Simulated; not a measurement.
## Single-point calculation, with input and output: Ti4B

System: Ti4B (slab, 5 atoms in the cell).
Method: DFT, r2SCAN, plane waves, PAW, no spin polarisation.

The structure derives from an entry of the Crystallography Open Database. Figures and captions count atoms from 1; the log counts them from 0 in places.

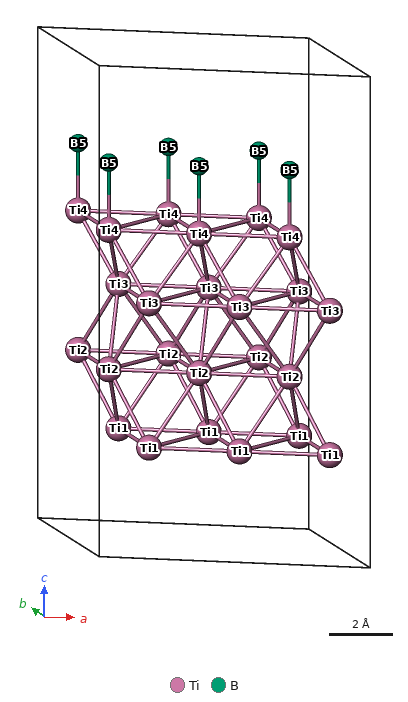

The input geometry (ball-and-stick view of the 3 × 2 repeat of the cell, with the vacuum cut short, seen slightly off an axis; atoms are numbered from 1 in the order of the input). An atom can appear more than once, as a periodic image. Near neighbours in the periodic cell (some may lie outside the picture): Ti has 9 Ti at 2.87 to 2.94 Å; Ti has 12 Ti at 2.74 to 2.95 Å; Ti has 1 B at 2.21 Å and 9 Ti at 2.74 to 2.94 Å; B has 1 Ti at 2.21 Å.

### Input file
```yaml
crystal:
  lattice:
    - [2.9357969418, 0.0, 0.0]
    - [-1.4678984709, 2.542474732, 0.0]
    - [0.0, 0.0, 25.9542893634]
  atoms:
    - { symbol: Ti, position: [0.6666666667, 0.3333333333, 0.3274988531] }
    - { symbol: Ti, position: [0.3333333333, 0.6666666667, 0.4168134331] }
    - { symbol: Ti, position: [0.6666666667, 0.3333333333, 0.5098111311] }
    - { symbol: Ti, position: [0.3333333333, 0.6666666667, 0.5928273767] }
    - { symbol: B, position: [0.3333333333, 0.6666666667, 0.677827717] }
basis:
  ecutwfc: 500
kpoints:
  mp_grid: { grid: [12, 12, 1] }
hamiltonian:
  xc: r2scan
scf:
  occupations: { method: gaussian, width: 0.1 }
  convergence: { dr2_threshold: 0.0001 }
output:
  forces: true
  eigenvalues: true
efield:
  axis: 3
  dipole_correction: true
  ramp_width: 0.04
```

Command:
```bash
dft run input.yaml --threads 2 --pin off --max-ram 5120MiB --backend cpu --events-out ev --progress --plain --runs-dir out
```

### The program's output
```
Warning: scf.convergence.dr2_threshold = 1e-4 eV is looser than this run's default, which is 1e-7 eV or tighter. The error in the forces grows as the threshold's square root, so leave the key out unless less accurate forces are enough
Engine: dft, x86_64-unknown-linux-gnu
Pseudopotentials: kind: paw
Pseudopotential: Ti, paw, valence charge 12, recommended cutoff 500 eV (meta_gga), Ti.paw
Pseudopotential: B, paw, valence charge 3, recommended cutoff 500 eV (meta_gga), B.paw
Functional definition: r2SCAN
  parameter k0 = 0.174
  parameter k1 = 0.065
  parameter a1 = 4.9479
  exchange = r2scan_x(k0 = k0, k1 = k1, a1 = a1)
  correlation = r2scan_c
Crystal: 5 atoms, lattice volume = 193.728 Å³
Basis set: ecut = 500 eV, 4991 PW (Γ), exchange–correlation on 96×96×768 points (64 copies of the dense FFT grid, shifted against one another)
Bands: 31, of which v1, the nominal top of the filled ones, is band 26 counted from 1 (25 counted from 0)
Symmetry: 6 space group operations
Space group: P3m1 (ITA 156), of the structure as read, at distance tolerance 5.8e-5 Å
k-points: 19 of 144 (time reversal used)
Non-local potential: Ti, projectors of the file, l = 0: 3, l = 1: 2, l = 2: 3, l = 3: 1
Non-local potential: B, projectors of the file, l = 0: 2, l = 1: 2, l = 2: 1
PAW form: soft (Blöchl's): semilocal exchange-correlation on the pseudo side does not see the compensation charge
PAW frozen core: Ti, regenerated for the run's functional (the file was generated under x = pbe(κ = 0.804, μ = 0.2195149727645171), c = pbe(β = 0.06672455060314922))
PAW frozen core: B, regenerated for the run's functional (the file was generated under x = pbe(κ = 0.804, μ = 0.2195149727645171), c = pbe(β = 0.06672455060314922))
PAW one-centre angular grid: Ti, 590 points (default); XC on 160 Gauss nodes
PAW one-centre angular grid: B, 302 points (default); XC on 160 Gauss nodes
Initial density: superposition of atomic densities (neutral atoms: chi_scale 0, normalization atom), corrected by the library's trained network
Initial wavefunctions: pseudopotential atomic-orbital guess
Functional: x = r2scan, c = r2scan; τ floored in thin density (d = 2e-4 eV/Å³)
SCF iter   1: F=—  HF=-10168.853479 eV  |F-HF|=—  |Δ(HF+E_count)|=         —  Δρ=1.82e-2  dr2=1.42e1  dr2_τ=6.23e-2  ethr=1.77e-3  p=-0.056 e·Å  D=-5.23e-2 V/Å  ΔV_dip=1.36 eV  dr2_dipole=7.65e0  V_vac-E_F(+/−)=5.47/4.11 eV  ⟨swp⟩=9.4  Hψ=2833  notcnv=0
efield: sawtooth ramp at fractional position 0.9827 (placed from the atoms, in the widest stretch of the axis that holds none; the zero of the levels goes with the place), width 0.0400; the density the first Hamiltonian is built on has a dipole p = -0.056 e·Å; the dipole correction subtracts the counter field D = -5.23e-2 V/Å, which shifts the + side's vacuum level by +1.36 eV against the − side's; the planar-averaged density in the ramp window peaks in size at 5.1e-5 e/Å³
preconditioner: auto → LDOS  [metal: Δε(μ)=0.009 eV  Ē_g=2.864 eV  σ=0.100 eV  W_gap=0.05  n_scr=18 (ndim 8)  ℏωp=11.6 eV  f_vac=0.504  D(μ)=8.12/eV (n_scr^D=88)  β→1.0]
SCF iter   2: F=—  HF=-10168.803593 eV  |F-HF|=—  |Δ(HF+E_count)|=   4.99e-2  Δρ=7.63e-3  dr2=1.66e-1  dr2_τ=2.59e-2  ethr=1.77e-3  p=-0.048 e·Å  D=-4.50e-2 V/Å  ΔV_dip=1.17 eV  dr2_dipole=1.73e-2  V_vac-E_F(+/−)=5.60/4.44 eV  ⟨swp⟩=3.6  Hψ=1359  notcnv=0  defer=5
SCF iter   3: F=—  HF=-10168.825378 eV  |F-HF|=—  |Δ(HF+E_count)|=   2.18e-2  Δρ=5.16e-3  dr2=1.02e-1  dr2_τ=4.07e-3  ethr=3.26e-4  p=-0.049 e·Å  D=-4.56e-2 V/Å  ΔV_dip=1.18 eV  dr2_dipole=9.74e-3  V_vac-E_F(+/−)=5.62/4.44 eV  ⟨swp⟩=3.2  Hψ=1224  notcnv=0  defer=5
SCF iter   4: F=—  HF=-10168.813383 eV  |F-HF|=—  |Δ(HF+E_count)|=   1.20e-2  Δρ=8.24e-4  dr2=9.14e-3  dr2_τ=6.40e-5  ethr=2.00e-4  p=-0.047 e·Å  D=-4.36e-2 V/Å  ΔV_dip=1.13 eV  dr2_dipole=1.39e-4  V_vac-E_F(+/−)=5.64/4.51 eV  ⟨swp⟩=2.7  Hψ=1004  notcnv=0  defer=5
SCF iter   5: F=—  HF=-10168.814229 eV  |F-HF|=—  |Δ(HF+E_count)|=   8.45e-4  Δρ=3.87e-4  dr2=1.16e-3  dr2_τ=1.96e-5  ethr=1.79e-5  p=-0.045 e·Å  D=-4.23e-2 V/Å  ΔV_dip=1.10 eV  dr2_dipole=2.11e-4  V_vac-E_F(+/−)=5.66/4.56 eV  ⟨swp⟩=1.9  Hψ=721  notcnv=0  defer=5
iter 6 met the thresholds in force, and the SCF goes on: an eigenvalue changes by 72.91 meV, over its tolerance of 32.62 meV (output.eigenvalues, Limitations)
SCF iter   6: F=-10168.814234 eV  HF=-10168.814272 eV  |F-HF|=3.83e-5  |Δ(HF+E_count)|=   4.33e-5  Δρ=1.28e-4  dr2=6.64e-5  dr2_τ=1.37e-6  ethr=1.96e-7  p=-0.045 e·Å  D=-4.20e-2 V/Å  ΔV_dip=1.09 eV  dr2_dipole=5.03e-6  V_vac-E_F(+/−)=5.67/4.58 eV  ⟨swp⟩=9.6  Hψ=3122  notcnv=0
SCF iter   7: F=-10168.814290 eV  HF=-10168.814289 eV  |F-HF|=1.55e-6  |Δ(HF+E_count)|=   1.65e-5  Δρ=3.46e-5  dr2=4.09e-6  dr2_τ=2.74e-7  ethr=1.30e-7  p=-0.045 e·Å  D=-4.18e-2 V/Å  ΔV_dip=1.09 eV  dr2_dipole=4.36e-7  V_vac-E_F(+/−)=5.67/4.58 eV  ⟨swp⟩=4.7  Hψ=2418  notcnv=0
SCF 1 converged in 7 iterations: F = -10168.814290 eV  dr2 = 4.09e-6
  greatest PAW one-centre occupation: 1.000 electrons in one spin orbital (limit 2), on the Ti atom at site 0 (counted from 0), in its partial waves of l = 1
SCF converged after 7 iterations
an eigenvalue changed by more than its tolerance at an iteration that met the thresholds in force, so the SCF went on 1 time: the last check found none over its tolerance
Free energy (F): -10168.814290 eV
Harris-Foulkes:  -10168.814289 eV  (|F-HF|=1.55e-6)
Internal energy: -10168.771410 eV  (E = F + TS)
E sigma→0 (E₀):  -10168.792850 eV
Entropy (-TS):   -0.042881 eV (-8.576 meV/atom)
Fermi energy:    2.193345 eV
Dipole field:    D = -0.042718 V/Å  (p = -0.045734 e·Å, saw-weighted, corrected)
Work function:   Φ+ = 5.6835 eV   Φ− = 4.5748 eV
Levels:          The Fermi level and band energies are counted from a zero that moves with the ramp; work functions are not
--- Per-component energies (eV) ---
  E_band       = -1224.454071
  E_kinetic    = 1120.831319
  E_local      = -55704.650342  (includes V_loc(G=0)·N_el)
  E_nonlocal   = 45.796040
  E_hartree    = 27281.222454
  E_xc         = -395.650513
  E_vxc        = -562.505742  (∫ρ·V_xc dr)
  E_paw        = -4306.934601  (= ΣΔE_a)
  E_vpaw       = -723.424946  (= ΣTr[D̂ρ^β])
  E_aug_tail   = 0.000365  (compensation charges beyond the density's cutoff)
  E_vtau       = 38.483087  (kinetic-family band-sum trace: ∫τ·v_τ [+ j·A + Jᵃ·Aᵃ] dr)
  E_efield     = 0.000977  (sawtooth field / dipole correction)
  E_vefield    = -1.593417  (∫n·V_field dr)
  E_ewald      = 21791.645163
  E_core_change = -1.032271  (= ΣΔE_core)
  E_smearing   = -0.042881  (= −TS)
  E_closure    = 0.000000  (closes the sum)
  Σ components = -10168.814290   (vs F -10168.814290, Δ=0.00e0)
--- Forces (eV/Å), atoms counted from 1 ---
  atom   1  Ti     0.00000000    -0.00000000     0.59541641
  atom   2  Ti     0.00000000     0.00000000    -0.58770718
  atom   3  Ti     0.00000000    -0.00000000    -0.40605743
  atom   4  Ti     0.00000000     0.00000000     0.39940466
  atom   5  B      0.00000000    -0.00000000     0.00029566
  max |Σ_I F_I| component: 1.35e-3 eV/Å
--- Band table (eV; the first three rows and the last of 19) ---
  k-point 0: bands = ["-57.2002", "-57.0001", "-56.9486", "-56.8074", "-32.5912", "-32.4138", "-32.1167", "-32.0792", "-32.0792", "-31.9036", "-31.9036", "-31.8653", "-31.8653", "-31.8286", "-31.7531", "-31.7531", "-6.0443", "-3.9449", "-2.8072", "-1.4665", "-0.7345", "1.0060", "2.0561", "2.4065", "2.7157", "2.9679", "2.9679", "3.0051", "3.0051", "3.1596", "3.1596"]
  k-point 1: bands = ["-57.1948", "-56.9943", "-56.9431", "-56.8039", "-32.5811", "-32.4066", "-32.1408", "-32.0931", "-32.0871", "-31.9335", "-31.9123", "-31.9105", "-31.8733", "-31.8207", "-31.7781", "-31.7585", "-5.9020", "-3.7495", "-2.6222", "-1.2883", "-0.5647", "1.0758", "1.9997", "2.2380", "2.6106", "2.8402", "2.8819", "3.0788", "3.1254", "3.1402", "3.2186"]
  k-point 2: bands = ["-57.1801", "-56.9786", "-56.9280", "-56.7944", "-32.5543", "-32.3890", "-32.2225", "-32.1270", "-32.1089", "-32.0117", "-31.9923", "-31.9363", "-31.8946", "-31.8692", "-31.8042", "-31.7735", "-5.4824", "-3.1905", "-2.1049", "-0.8051", "-0.1161", "1.2269", "1.7471", "1.9340", "2.3146", "2.4703", "2.6980", "2.8929", "3.0907", "3.3319", "3.4017"]
  k-point 18: bands = ["-57.1092", "-56.9056", "-56.8482", "-56.7533", "-32.4559", "-32.4557", "-32.4269", "-32.3166", "-32.2955", "-32.2760", "-32.1922", "-32.1653", "-32.0841", "-32.0368", "-31.9117", "-31.8891", "-1.4925", "0.4790", "0.7352", "0.8138", "0.8379", "0.8757", "1.1512", "1.1624", "1.4030", "1.4403", "2.0940", "2.2401", "2.2604", "2.5273", "3.8054"]
```

### Summary

```tsv
quantity	value
outcome	converged
electrons treated	51
free energy	−10168.8143 eV
Fermi energy	2.193 eV
gap on the k-point mesh	none (metallic)
largest force (length of the vector)	0.595 eV/Å
hardware	2 threads of AMD EPYC (Zen 5), 32 GiB of memory available, shared host
wall time	5.5 s (CPU time 11 s)
peak memory	0.87 GiB
```

### Remarks

Settings chosen away from the usual ones: scf.convergence.dr2_threshold set to 0.0001. These settings are looser than, or depart from, a standard set-up, so the numbers are not reference values for this system. Notes on the run: the SCF threshold is loose for the printed forces.
